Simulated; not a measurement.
# CdS: a listed cell, distorted in several ways, part 2 of 2

How do energy, forces, pressure and gap of CdS change under moves of single atoms, further strains and shifts, distortions that keep the symmetry, other functionals? Each case is one self-consistent run.

DFT PBEsol, scalar-relativistic, plane waves, PAW. Earlier steps stand in the parts before.

### Step 6. Another functional, on a distorted cell: LDA

The COD entry's cell or inner coordinates are ideal or old and differ from later refinements, so a difference from it is no clean test against experiment.

The change: strain xx, yy, zz, yz, xz, xy = +4.1, +4.1, +4.1, +0.0, +0.0, +0.0 %.

Input file input.yaml:

```yaml
crystal:
  lattice:
    - [0.0, 3.0295137, 3.0295137]
    - [3.0295137, 0.0, 3.0295137]
    - [3.0295137, 3.0295137, 0.0]
  atoms:
    - { symbol: Cd, position: [0.0, 0.0, 0.0] }
    - { symbol: S, position: [0.75, 0.75, 0.75] }
basis:
  ecutwfc: 420
kpoints:
  mp_grid: { grid: [8, 8, 8] }
hamiltonian:
  xc: lda
scf:
  occupations: { method: gaussian, width: 0.02 }
output:
  forces: true
  stress: true
  eigenvalues: true
  populations: true
```

The run is started by

```console
dft run input.yaml --threads 1 --pin off --max-ram 1331MiB --backend cpu --events-out ev --progress --plain --runs-dir out
```

The program printed, shortened:

```text
Warning: RAYON_NUM_THREADS=1 ignored (pool sized by the plan → 1); use --threads N
[...]
Pseudopotentials: kind: paw
Pseudopotential: Cd, paw, valence charge 20, recommended cutoff 420 eV (normal), Cd.paw
Pseudopotential: S, paw, valence charge 6, recommended cutoff 420 eV (normal), S.paw
Functional definition: SPW92
[...]
Crystal: 2 atoms, lattice volume = 55.609 Å³
Basis set: ecut = 420 eV, 1067 PW (Γ)
Bands: 17, of which v1, the nominal top of the filled ones, is band 13 counted from 1 (12 counted from 0)
Symmetry: 24 space group operations
Space group: F-43m (ITA 216), of the structure as read, at distance tolerance 3.8e-5 Å
k-points: 29 of 512 (time reversal used)
[...]
SCF iter   1: F=—  HF=-8988.449760 eV  |F-HF|=—  |Δ(HF+E_count)|=         —  Δρ=8.42e-3  dr2=4.50e-2  ethr=1.77e-3  ⟨swp⟩=5.9  Hψ=2478  notcnv=0
[...]
SCF iter   7: F=-8988.435428 eV  HF=-8988.435428 eV  |F-HF|=3.71e-10  |Δ(HF+E_count)|=   1.84e-8  Δρ=1.70e-6  dr2=8.00e-10  ethr=2.42e-10  ⟨swp⟩=1.7  Hψ=1637  notcnv=0
[...]
SCF converged after 7 iterations
Free energy (F): -8988.435428 eV
[...]
E sigma→0 (E₀):  -8988.435428 eV
Fermi energy:    5.425319 eV
[...]
--- Forces (eV/Å), atoms counted from 1 ---
  atom   1  Cd    -0.00000000     0.00000000    -0.00000000
  atom   2  S      0.00000000     0.00000000    -0.00000000
[...]
--- Stress (GPa, compression-positive) ---
       -7.333189       0.000000      -0.000000
        0.000000      -7.333189       0.000000
       -0.000000       0.000000      -7.333189
  P = ⅓ Tr σ = -7.3332 GPa (-73.332 kbar)
--- Band table (eV; the first three rows and the last of 29) ---
  k-point 0: bands = ["-95.8319", "-56.9782", "-56.9782", "-56.9782", "-6.6173", "-2.2900", "-2.2900", "-2.2900", "-1.9432", "-1.9432", "5.1171", "5.1171", "5.1171", "5.7328", "11.4474", "11.4474", "11.4474"]
[...]
--- Löwdin populations: 2 sites ---
  site symbol       q [e]
     0     Cd     18.7914
     1      S      7.0111
  spilling = 0.007596 (of n_electrons = 26.000000)
```

It took 3.2 s on 1 thread of an x86-64 CPU, shared host; peak memory 0.42 GiB.

By site:

| atom | Löwdin electrons |
| --- | --- |
| Cd1 | 18.79 |
| S2 | 7.01 |

The Löwdin counts miss 0.20 of the 26 electrons, which the atomic orbitals do not span, so they are no charges.

### Step 7. A change within a subgroup

What differs from the listed cell: strain xx, yy, zz, yz, xz, xy = -2.3, -2.3, -3.8, +0.0, +0.0, +0.0 %.

Input file input.yaml:

```yaml
crystal:
  lattice:
    - [0.0, 2.8423134, 2.7986634]
    - [2.8423134, 0.0, 2.7986634]
    - [2.8423134, 2.8423134, 0.0]
  atoms:
    - { symbol: Cd, position: [0.0, 0.0, 0.0] }
    - { symbol: S, position: [0.75, 0.75, 0.75] }
basis:
  ecutwfc: 420
kpoints:
  mp_grid: { grid: [8, 8, 8] }
hamiltonian:
  xc: pbesol
scf:
  occupations: { method: gaussian, width: 0.02 }
output:
  forces: true
  stress: true
  eigenvalues: true
```

The run is started by

```console
dft run input.yaml --threads 1 --pin off --max-ram 1331MiB --backend cpu --events-out ev --progress --plain --runs-dir out
```

The program printed, shortened:

```text
Warning: RAYON_NUM_THREADS=1 ignored (pool sized by the plan → 1); use --threads N
[...]
[... 4 set-up lines as earlier in the session ...]
[...]
Crystal: 2 atoms, lattice volume = 45.219 Å³
Basis set: ecut = 420 eV, 893 PW (Γ), exchange–correlation on 54×54×54 points (8 copies of the dense FFT grid, shifted against one another)
Bands: 17, of which v1, the nominal top of the filled ones, is band 13 counted from 1 (12 counted from 0)
Symmetry: 8 space group operations
Space group: I-4m2 (ITA 119), of the structure as read, at distance tolerance 3.6e-5 Å
k-points: 59 of 512 (time reversal used)
[...]
SCF iter   1: F=—  HF=-9070.147731 eV  |F-HF|=—  |Δ(HF+E_count)|=         —  Δρ=5.43e-3  dr2=1.66e-2  ethr=1.77e-3  ⟨swp⟩=5.9  Hψ=5215  notcnv=0
[...]
SCF iter   6: F=-9070.142979 eV  HF=-9070.142979 eV  |F-HF|=5.98e-9  |Δ(HF+E_count)|=   1.78e-7  Δρ=1.01e-5  dr2=2.22e-8  ethr=3.85e-10  ⟨swp⟩=4.9  Hψ=4084  notcnv=0
[...]
SCF converged after 6 iterations
Free energy (F): -9070.142979 eV
[...]
E sigma→0 (E₀):  -9070.142979 eV
Fermi energy:    8.804448 eV
[...]
--- Forces (eV/Å), atoms counted from 1 ---
  atom   1  Cd    -0.00000000     0.00000000     0.00000000
  atom   2  S      0.00000000     0.00000000     0.00000000
[...]
--- Stress (GPa, compression-positive) ---
        6.583500       0.000000      -0.000000
        0.000000       6.583500       0.000000
       -0.000000       0.000000       6.750558
  P = ⅓ Tr σ = 6.6392 GPa (66.392 kbar)
--- Band table (eV; the first three rows and the last of 59) ---
  k-point 0: bands = ["-93.2275", "-54.3349", "-54.3312", "-54.3312", "-4.8068", "0.0637", "0.0637", "0.0737", "0.6883", "0.6994", "8.1799", "8.1799", "8.2295", "9.3794", "14.5606", "14.5606", "14.5730"]
[...]
```

Wall time 4.7 s (1 thread of an x86-64 CPU, shared host); peak memory 0.44 GiB.

### Step 8. A distortion of lower symmetry

The change: strain xx, yy, zz, yz, xz, xy = -6.8, -0.8, -0.8, +0.0, +0.0, +0.0 %.

input.yaml: that of step 7 with these lines changed.

```diff
@@ -2,5 +2,5 @@
   lattice:
-    - [0.0, 2.8423134, 2.7986634]
-    - [2.8423134, 0.0, 2.7986634]
-    - [2.8423134, 2.8423134, 0.0]
+    - [0.0, 2.8865163, 2.8865163]
+    - [2.7119163, 0.0, 2.8865163]
+    - [2.7119163, 2.8865163, 0.0]
   atoms:
```

The run is started by

```console
dft run input.yaml --threads 1 --pin off --max-ram 1331MiB --backend cpu --events-out ev --progress --plain --runs-dir out
```

The program printed, shortened:

```text
Warning: RAYON_NUM_THREADS=1 ignored (pool sized by the plan → 1); use --threads N
[...]
[... 4 set-up lines as earlier in the session ...]
[...]
Crystal: 2 atoms, lattice volume = 45.191 Å³
Basis set: ecut = 420 eV, 917 PW (Γ), exchange–correlation on 60×54×54 points (8 copies of the dense FFT grid, shifted against one another)
Bands: 17, of which v1, the nominal top of the filled ones, is band 13 counted from 1 (12 counted from 0)
[... 2 set-up lines as earlier in the session ...]
k-points: 59 of 512 (time reversal used)
[...]
SCF iter   1: F=—  HF=-9070.143251 eV  |F-HF|=—  |Δ(HF+E_count)|=         —  Δρ=5.42e-3  dr2=1.65e-2  ethr=1.77e-3  ⟨swp⟩=5.9  Hψ=5224  notcnv=0
[...]
SCF iter   6: F=-9070.138534 eV  HF=-9070.138534 eV  |F-HF|=1.62e-9  |Δ(HF+E_count)|=   2.20e-7  Δρ=9.12e-6  dr2=1.79e-8  ethr=3.85e-10  ⟨swp⟩=5.0  Hψ=4121  notcnv=0
[...]
SCF converged after 6 iterations
Free energy (F): -9070.138534 eV
[...]
E sigma→0 (E₀):  -9070.138534 eV
Fermi energy:    8.849314 eV
[...]
--- Forces (eV/Å), atoms counted from 1 ---
  atom   1  Cd     0.00000000    -0.00000000     0.00000000
  atom   2  S      0.00000000     0.00000000     0.00000000
[...]
--- Stress (GPa, compression-positive) ---
        6.911325       0.000000       0.000000
        0.000000       6.361988       0.000000
        0.000000       0.000000       6.361988
  P = ⅓ Tr σ = 6.5451 GPa (65.451 kbar)
--- Band table (eV; the first three rows and the last of 59) ---
  k-point 0: bands = ["-93.2216", "-54.3362", "-54.3216", "-54.3216", "-4.7954", "0.0674", "0.0674", "0.1045", "0.6780", "0.7227", "8.1351", "8.1351", "8.3172", "9.3814", "14.5788", "14.5788", "14.6299"]
[...]
```

It took 3.8 s on 1 thread of an x86-64 CPU, shared host; peak memory 0.45 GiB.

### Step 9. A distortion of lower symmetry

What differs from the listed cell: strain xx, yy, zz, yz, xz, xy = -3.0, -3.0, -3.0, -1.0, +1.0, +1.0 %; atoms moved by 0.06 Å root mean square, at most 0.06 Å.

Input file input.yaml:

```yaml
crystal:
  lattice:
    - [0.0582, 2.7933672, 2.7933672]
    - [2.8515672, 0.0, 2.8515672]
    - [2.8515672, 2.8515672, 0.0]
  atoms:
    - { symbol: Cd, position: [-0.0178561939, 0.0059520646, 0.0059520646] }
    - { symbol: S, position: [0.7678561939, 0.7440479354, 0.7440479354] }
basis:
  ecutwfc: 420
kpoints:
  mp_grid: { grid: [8, 8, 8] }
hamiltonian:
  xc: pbesol
scf:
  occupations: { method: gaussian, width: 0.02 }
output:
  forces: true
  stress: true
  eigenvalues: true
```

The run is started by

```console
dft run input.yaml --threads 1 --pin off --max-ram 1331MiB --backend cpu --events-out ev --progress --plain --runs-dir out
```

The program printed, shortened:

```text
Warning: RAYON_NUM_THREADS=1 ignored (pool sized by the plan → 1); use --threads N
[...]
[... 4 set-up lines as earlier in the session ...]
[...]
Crystal: 2 atoms, lattice volume = 44.955 Å³
Basis set: ecut = 420 eV, 887 PW (Γ), exchange–correlation on 54×54×54 points (8 copies of the dense FFT grid, shifted against one another)
Bands: 17, of which v1, the nominal top of the filled ones, is band 13 counted from 1 (12 counted from 0)
[... 1 set-up line as earlier in the session ...]
Space group: R3m (ITA 160), of the structure as read, at distance tolerance 3.6e-5 Å
k-points: 65 of 512 (time reversal used)
[...]
SCF iter   1: F=—  HF=-9070.122920 eV  |F-HF|=—  |Δ(HF+E_count)|=         —  Δρ=5.46e-3  dr2=1.66e-2  ethr=1.77e-3  ⟨swp⟩=5.9  Hψ=5783  notcnv=0
[...]
SCF iter   6: F=-9070.118194 eV  HF=-9070.118194 eV  |F-HF|=1.25e-9  |Δ(HF+E_count)|=   1.82e-7  Δρ=6.51e-6  dr2=1.19e-8  ethr=3.85e-10  ⟨swp⟩=4.8  Hψ=4424  notcnv=0
[...]
SCF converged after 6 iterations
Free energy (F): -9070.118194 eV
[...]
E sigma→0 (E₀):  -9070.118194 eV
Fermi energy:    8.904525 eV
[...]
--- Forces (eV/Å), atoms counted from 1 ---
  atom   1  Cd    -0.19162260     0.19162260     0.19162260
  atom   2  S      0.19162509    -0.19162509    -0.19162509
[...]
--- Stress (GPa, compression-positive) ---
        7.078847       0.765572       0.765572
        0.765572       7.078847      -0.765572
        0.765572      -0.765572       7.078847
  P = ⅓ Tr σ = 7.0788 GPa (70.788 kbar)
--- Band table (eV; the first three rows and the last of 65) ---
  k-point 0: bands = ["-93.1607", "-54.2666", "-54.2666", "-54.2637", "-4.7551", "0.0826", "0.0826", "0.2317", "0.7602", "0.7602", "8.2445", "8.2445", "8.3406", "9.4685", "14.5334", "14.5334", "14.9935"]
[...]
```

Wall time 5.7 s (1 thread of an x86-64 CPU, shared host); peak memory 0.45 GiB.

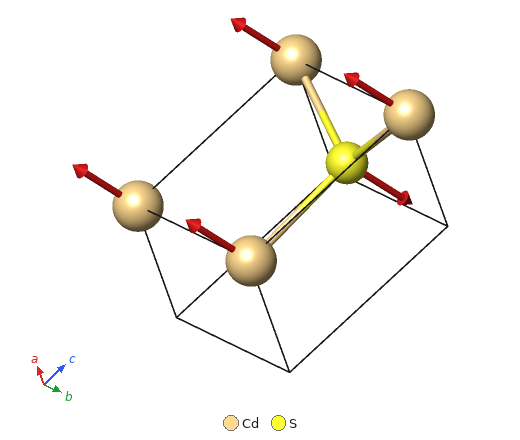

The distorted cell with the forces as red arrows; the longest stands for 0.33 eV/Å.

### Step 10. Results

This closing draws on all 2 parts.

```
step                                          case  energy (meV/atom)  pressure (GPa)  largest force (eV/Å)  gap on the mesh (eV)
   2                       a single atom displaced               +0.0             0.3                  0.45                  1.01
   3               a change within the space group               +0.7            -2.7                  0.00                  0.91
   4                a distortion of lower symmetry              +82.0            -5.1                  0.55                  0.79
   5                    a change within a subgroup             +113.4            -6.2                  0.61                  0.42
   6  another functional, on a distorted cell: LDA                n/a            -7.3                  0.00                  0.62
   7                    a change within a subgroup              +29.9             6.6                  0.00                  1.15
   8                a distortion of lower symmetry              +32.1             6.5                  0.00                  1.06
   9                a distortion of lower symmetry              +42.3             7.1                  0.33                  1.13
```

Energies are counted from step 2, with the smearing taken to zero. Other atoms or functionals have another zero of energy (n/a). 

What this shows: Among the distorted cells of the listed formula and level the largest force, 0.61 eV/Å, comes in step 5, shared by 2 atoms. The pressure is 7.1 GPa in the smallest cell and -6.2 GPa in the largest; between them shape and moved atoms count too. Among the distorted cells of the listed formula and level the gap runs from 0.42 eV to 1.15 eV.

These are semilocal Kohn-Sham gaps, which aren't the measured quantity. Such gaps usually fall short of the measured ones.
